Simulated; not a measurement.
**Run report: SbSi15O32, single-point calculation (part 1 of 2)**

System: SbSi15O32 (defect cell, 48 atoms in the cell).
Method: DFT PBE, scalar-relativistic, plane waves, PAW, spin-polarised.

The structure derives from an entry of the Crystallography Open Database.

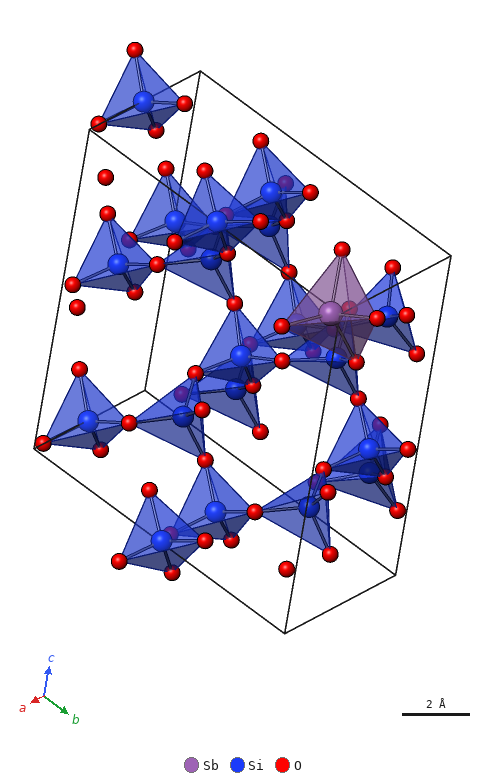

Figure 1. The structure (polyhedral view of the cell of the calculation, seen slightly off an axis; polyhedra are completed across the faces of the cell). An atom can appear more than once, as a periodic image.

## Input file
```yaml
crystal:
  lattice:
    - [9.4962, 0.0, 0.0]
    - [0.0, 9.4962, 0.0]
    - [-4.7481, -4.7481, 7.488]
  atoms:
    - { symbol: Sb, position: [-0.0298055378, -0.0441617439, -0.0284199641], spin: 0.09 }
    - { symbol: Si, position: [0.0087914287, 0.0070002218, 0.5355878739] }
    - { symbol: Si, position: [0.4754620667, -0.001795675, 0.4810524953] }
    - { symbol: Si, position: [0.523982437, 0.0052131393, 0.0031338178] }
    - { symbol: Si, position: [0.0105857319, 0.4994826611, 0.4983903646] }
    - { symbol: Si, position: [-0.0090006296, 0.5047096922, 0.0021892998] }
    - { symbol: Si, position: [0.5065509465, 0.5051332889, 0.0050529887] }
    - { symbol: Si, position: [0.4937376612, 0.494532953, 0.4847927302] }
    - { symbol: Si, position: [0.1178680753, 0.3633666564, 0.2356406221] }
    - { symbol: Si, position: [0.1327196799, 0.3862624881, 0.7621563322] }
    - { symbol: Si, position: [0.6155863827, 0.3734400607, 0.7393065425] }
    - { symbol: Si, position: [0.6366019045, 0.3780993298, 0.2533323714] }
    - { symbol: Si, position: [0.1534733246, 0.8665763535, 0.7605529689] }
    - { symbol: Si, position: [0.1083876872, 0.8837294452, 0.2727388761] }
    - { symbol: Si, position: [0.6315790082, 0.8773409629, 0.2583718119] }
    - { symbol: Si, position: [0.6041303093, 0.8731025636, 0.7174875612] }
    - { symbol: O, position: [0.305399495, 0.4877669569, 0.3536747992] }
    - { symbol: O, position: [0.3201874963, 0.5117886895, 0.8860662963] }
    - { symbol: O, position: [0.804548693, 0.4950533945, 0.8629859719] }
    - { symbol: O, position: [0.8228348776, 0.5078454249, 0.3834818951] }
    - { symbol: O, position: [0.3347959051, 0.999323162, 0.8749592938] }
    - { symbol: O, position: [0.2896373788, 1.0076005323, 0.3651554946] }
    - { symbol: O, position: [0.8191576021, 1.0020655878, 0.4109078119] }
    - { symbol: O, position: [0.7810119601, 1.0088452074, 0.8150916962], spin: 0.17 }
    - { symbol: O, position: [0.1220867998, 0.1771292897, 0.112301289], spin: 0.02 }
    - { symbol: O, position: [0.1312468749, 0.1941454973, 0.6493702251] }
    - { symbol: O, position: [0.6071325431, 0.182866263, 0.6110376336] }
    - { symbol: O, position: [0.6454288351, 0.1946116346, 0.1284662955] }
    - { symbol: O, position: [0.142558611, 0.6826805136, 0.6132639337] }
    - { symbol: O, position: [0.1025276666, 0.6984116913, 0.135113341] }
    - { symbol: O, position: [0.6373926219, 0.6910289257, 0.1362285583] }
    - { symbol: O, position: [0.6110507493, 0.6853182156, 0.6009383905] }
    - { symbol: O, position: [0.0618110642, 0.3651107194, 0.3663162703] }
    - { symbol: O, position: [0.069897939, 0.3955703643, 0.8894670281] }
    - { symbol: O, position: [0.5584914749, 0.3778213943, 0.8697139427] }
    - { symbol: O, position: [0.5677988786, 0.3711589423, 0.3717662762] }
    - { symbol: O, position: [0.1175934825, 0.843317034, 0.8935182371], spin: 0.13 }
    - { symbol: O, position: [0.0752242699, 0.8798683172, 0.4153253123], spin: 0.01 }
    - { symbol: O, position: [0.5353325578, 0.8710416063, 0.3539989219] }
    - { symbol: O, position: [0.5811028783, 0.8804707441, 0.8712474909] }
    - { symbol: O, position: [-0.0120837057, 0.4296018833, 0.1167148063] }
    - { symbol: O, position: [0.0115081161, 0.4414891212, 0.6272706086] }
    - { symbol: O, position: [0.4948946152, 0.4408091899, 0.6168725823] }
    - { symbol: O, position: [0.5082300666, 0.4380151218, 0.1272389158] }
    - { symbol: O, position: [0.0161561248, 0.944612098, 0.6640191375] }
    - { symbol: O, position: [-0.0322108123, 0.9559651378, 0.1709313641], spin: 0.16 }
    - { symbol: O, position: [0.5282506792, 0.9443343166, 0.1298266489] }
    - { symbol: O, position: [0.460347681, 0.9242425697, 0.5929441869], spin: 0.01 }
magnetization:
  spin_polarized: true
basis:
  ecutwfc: 420
  fft_grid_basis: typed
kpoints:
  mp_grid: { grid: [2, 2, 2] }
hamiltonian:
  xc: pbe
  pseudopotentials: { kind: paw }
scf:
  occupations: { method: gaussian, width: 0.05 }
  n_extra_bands: 18
output:
  forces: true
  stress: false
  eigenvalues: true
  bader: false
  write_density: false
  volumetric_format: npy
  populations: true
  band_densities:
    - { e_range: [-0.92, -0.31] }
    - { e_range: [0.31, 0.92] }
    - { e_range: [-0.44, -0.29] }
    - { e_range: [0.29, 0.45] }
  dos:
    e_range: [-30, 8]
    de: 0.02
    method: { smearing: { sigma: 0.03, scheme: gaussian } }
    projected: { site_lists: { O: [O], Sb: [Sb], Si: [Si] } }
checkpoint:
  read: start.run
  write: ck
  compress: false
  write_wavefunctions: false
  write_every: 100000
```

Hardware: 4 threads of Arm Neoverse V1, 24 GiB of memory available, shared host.

Launched with:
```bash
dft run input.yaml --threads 4 --pin off --max-ram 10240MiB --backend cpu --events-out ev --progress --plain --runs-dir out
```

## Output
```
Warning: the band count 152 (scf.n_extra_bands) hosts the net moment |M| = 0.5900 μB (N_el = 267) but caps the reachable moment at 2·n_bands − N_el = 37.0000 μB, below the 182 bands that the automatic rule leaves for it — a moment growing past the seed, or the majority channel's smearing tail, pins there with fewer empty majority states than that count leaves; raise or omit scf.n_extra_bands unless the cap is intended
Warning: checkpoint.read: spin seed differs: saved eb97d932b39d…, current 758481b93314…; the loaded state replaces the seed-built initial guess (but the starting_ns of a DFT+U solve that opens without the state's occupation matrices), so the run may converge into the producing seed's basin, or, where the symmetry group that follows from this deck's starting moments and starting_ns does not hold the saved magnetisation, lose that magnetisation at its first build. Where atoms have moved since the state was saved, this difference can also decide whether moments are moved with them. A self-consistent run of this deck without the state starts from its starting moments and, under a DFT+U term, its starting_ns
scf.n_extra_bands = 18 over 134 filled bands (N_el = 267.0): the run solves 152 bands
Engine: dft, aarch64-unknown-linux-gnu
Pseudopotentials: kind: paw
Pseudopotential: Sb, paw, valence charge 15, recommended cutoff 420 eV (normal), Sb.paw
Pseudopotential: Si, paw, valence charge 4, recommended cutoff 420 eV (normal), Si.paw
Pseudopotential: O, paw, valence charge 6, recommended cutoff 420 eV (normal), O.paw
Functional definition: PBE
  parameter kappa = 0.804
  parameter beta = 0.06672455060314922
  exchange = pbe_x(kappa = kappa, mu = beta*pi^2/3)
  correlation = pbe_c(beta = beta)
Crystal: 48 atoms, lattice volume = 675.251 Å³
Basis set: ecut = 420 eV, 13185 PW (Γ), exchange–correlation on 128×128×144 points (8 copies of the dense FFT grid, shifted against one another)
Bands: 152, of which v1, the nominal top of the filled ones, is band 134 counted from 1 (133 counted from 0)
Symmetry: 1 space group operations
Space group: P1 (ITA 1), of the structure as read, at distance tolerance 8.8e-5 Å
Magnetic group: BNS 1.1 (UNI 1), of the structure as read, at distance tolerance 8.8e-5 Å
k-points: 8
Non-local potential: Sb, projectors of the file, l = 0: 2, l = 1: 2, l = 2: 2, l = 3: 2
Non-local potential: Si, projectors of the file, l = 0: 2, l = 1: 2, l = 2: 2
Non-local potential: O, projectors of the file, l = 0: 2, l = 1: 2, l = 2: 1
PAW form: soft (Blöchl's): semilocal exchange-correlation on the pseudo side does not see the compensation charge
PAW one-centre angular grid: Sb, 590 points (default); XC on 64 Gauss nodes
PAW one-centre angular grid: Si, 110 points (default); XC on 64 Gauss nodes
PAW one-centre angular grid: O, 110 points (default); XC on 64 Gauss nodes
Initial density: read from a saved state, or passed on in memory by an earlier SCF of this step, an earlier step, the calling program or the single point that the run made first
Stability of the state it starts from, as read at its close in the collinear treatment: not read negative (Ritz values of 1 − χ₀K, real part plus size of imaginary part, from 0.81 to 0.83, by its mixing steps under no symmetry); its run was given moments
Starting moments: Σ|m| = 0.59 μB on 7 of 48 sites; this step starts from the density that it was given
Initial wavefunctions: pseudopotential atomic-orbital guess
Functional: x = pbe(κ = 0.804, μ = 0.2195149727645171), c = pbe(β = 0.06672455060314922)
iter 1 solved again at ethr=2.25e-7 eV; its pass at ethr=3.10e-3 eV (dr2=6.00e-4 eV) is discarded
SCF iter   1: F=—  HF=-34226.995325 eV  |F-HF|=—  |Δ(HF+E_count)|=         —  Δρ=6.41e-7 (↑6.41e-7 ↓5.76e-7)  dr2=8.11e-9  dr2_m=3.42e-10  M=1.000 μB ∫|m|=1.084 μB  β_m=0.30  ethr=2.25e-7  ⟨swp⟩=4.0  Hψ=20677  notcnv=0
eigensolver tolerance schedule: the retry pair's looser diagonalisation over-reported the residual by 74049.04 of it (diagonalisation noise at an unbounded share of the residual, at the tolerance the schedule requests for it); recorded, not acted on — ethr = c·dr2/N_el stays at c = 1.0e-1
preconditioner: auto → Resta (q_TF=auto, 2.337 Å⁻¹)  ε∞=3.4  [insulator: Δε(μ)=0.645 eV  Ē_g=14.870 eV  σ=0.050 eV  W_gap=1.00  n_scr=144 (ndim 8)  ℏωp=22.9 eV  f_vac=0.191  D(μ)=0.00/eV (n_scr^D=0)  ε∞_Penn≈3.4]
spin=Collinear: Resta preconditioning applied to the charge; magnetization (m = ρ↑ − ρ↓) channel mixes plain (no charge-response kernel on spin).
SCF iter   2: F=—  HF=-34226.995954 eV  |F-HF|=—  |Δ(HF+E_count)|=   6.30e-4  Δρ=2.89e-7 (↑2.78e-7 ↓2.89e-7)  dr2=1.89e-9  dr2_m=1.83e-10  M=1.000 μB ∫|m|=1.084 μB  β_m=0.31  ethr=3.04e-12  ⟨swp⟩=11.3  Hψ=12018  notcnv=0
SCF iter   3: F=-34226.995954 eV  HF=-34226.995954 eV  |F-HF|=1.21e-9  |Δ(HF+E_count)|=  6.84e-10  Δρ=2.05e-7 (↑2.05e-7 ↓2.02e-7)  dr2=1.13e-9  dr2_m=1.07e-10  M=1.000 μB ∫|m|=1.084 μB  ethr=1.00e-12  ⟨swp⟩=1.0  Hψ=4936  notcnv=0
SCF 1 converged in 3 iterations: F = -34226.995954 eV  dr2 = 1.13e-9
  greatest PAW one-centre occupation: 0.997 electrons in one spin orbital (limit 2), on the Sb atom at site 0 (counted from 0), in its partial waves of l = 2
SCF converged after 3 iterations
Magnetization: 1.0000 μB (134.0000 up, 133.0000 down)
Absolute magnetization: 1.0756 μB (∫|ρ↑−ρ↓|, with the PAW one-centre terms)
Spin contamination: 0.0021 ħ² per cell (⟨S²⟩ above its minimum at these occupations)
Per-site moments (μB) at R_I (Å): [(0.08921069492124362, 0.8002953645504975), (-7.095435734421215e-5, 0.6689628777038047), (-2.365814944961459e-5, 0.6698193926340493), (1.2449952875050839e-5, 0.6659471420871623), (2.83699434036272e-5, 0.6701252309897139), (-1.0037900377558308e-5, 0.6668555156124876), (4.125770017282552e-6, 0.6699504380873628), (1.599779204946947e-5, 0.6696069690268756), (0.00036576670874771005, 0.6707101033433381), (1.2886366838646802e-7, 0.6673919064992883), (1.7858317463734002e-5, 0.6697149535164972), (5.993401588704576e-6, 0.6702054349241043), (0.0022369603146483357, 0.6699497726348681), (0.0008120820656514915, 0.669374939014981), (6.644104892189254e-7, 0.6674192635607512), (-0.0006521671455516446, 0.6688020036296765), (0.0019776854083908713, 0.6696069690268756), (0.00011222953237695282, 0.670223405866413), (0.0008615977659365083, 0.6698732074521216), (6.944213283159488e-5, 0.6715865837291433), (0.004863685022262957, 0.6699497726348681), (0.0004900013275435574, 0.6698193926340493), (0.000612029861745606, 0.6689628777038047), (0.1658656689767471, 0.6771901930481891), (0.017146966780193274, 0.6707101033433381), (0.00012316723566218175, 0.6706800175821263), (0.0012670522904820443, 0.6701962135384159), (0.00021146107907528007, 0.6703205530381738), (0.00499267543786302, 0.6736683281797878), (1.1437550471956782e-5, 0.6694482915315116), (2.681088727962476e-5, 0.672009969549614), (0.00351137515649675, 0.6724463674763922), (0.00027742902021798044, 0.6701252309897139), (3.236192422632866e-5, 0.6668555156124876), (6.990064894555116e-5, 0.6697149535164972), (1.925473656427936e-5, 0.6723782896477808), (0.12741614638764234, 0.6730774728272113), (0.010068406540382432, 0.669374939014981), (0.00019598527159682449, 0.6706676538032912), (0.0012843208405555538, 0.6718524671776781), (0.00029568382986528715, 0.6707289288675837), (0.0001144476446806, 0.6699586619965009), (8.72162415637826e-5, 0.6715662254860604), (2.35071737202265e-5, 0.6699504380873628), (-6.150706759001352e-5, 0.672985550881026), (0.15559770836144493, 0.6745407171091188), (0.0002515189749112902, 0.6659471420871623), (0.007803642988805055, 0.6688020036296765)]
Free energy (F): -34226.995954 eV
Harris-Foulkes:  -34226.995954 eV  (|F-HF|=1.21e-9)
Internal energy: -34226.995954 eV  (E = F + TS)
E sigma→0 (E₀):  -34226.995954 eV
Fermi energy:    4.194853 eV
--- Per-component energies (eV) ---
  E_band       = -1518.019488
  E_kinetic    = 6586.408780
  E_local      = -19281.726986  (includes V_loc(G=0)·N_el)
  E_nonlocal   = 2264.194078
  E_hartree    = 7234.729379
  E_xc         = -3349.652493
  E_vxc        = -3840.282867  (∫ρ·V_xc dr)
  E_paw        = -17359.642951  (= ΣΔE_a)
  E_vpaw       = -1716.151805  (= ΣTr[D̂ρ^β])
  E_aug_tail   = 0.082259  (compensation charges beyond the density's cutoff)
  E_ewald      = -10321.388021
  E_smearing   = -0.000000  (= −TS)
  E_closure    = 0.000000  (closes the sum)
  Σ components = -34226.995954   (vs F -34226.995954, Δ=0.00e0)
```

Run time: the run behind this (48 atoms in its input, 3 SCF iterations) took 54 s of wall time on 4 threads of Arm Neoverse V1. The machine was shared, so the time is rough. The program was a development build.
